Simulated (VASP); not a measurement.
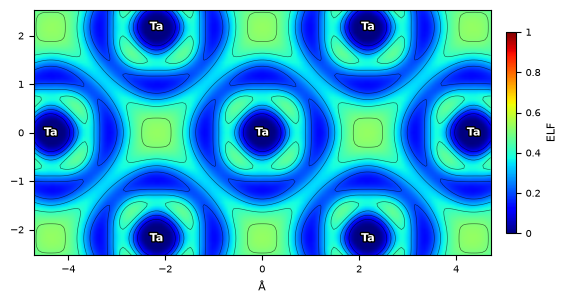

Figure. Ta. ELF on the (010) plane of the conventional cell.

Space group Fm-3m; changed on purpose from its base cell (strained and moved within the space group); computed pressure about −16 GPa in this cell.

The calculation used VASP, Kohn-Sham DFT of a periodic cell, PBE, VASP PAW PBE potentials, recommended.

### What do the fields say about this system?

- The section cuts through Ta sites.
- Ta–Ta (3.08 Å): the ELF is about 0.35 at the midpoint.

Cost: the PBE single point behind this needed 17 s on one MPI rank of Intel Xeon Platinum 8488C (Sapphire Rapids). The command was `mpirun -np 1 vasp_std > vasp.out`. The host was shared with other jobs.
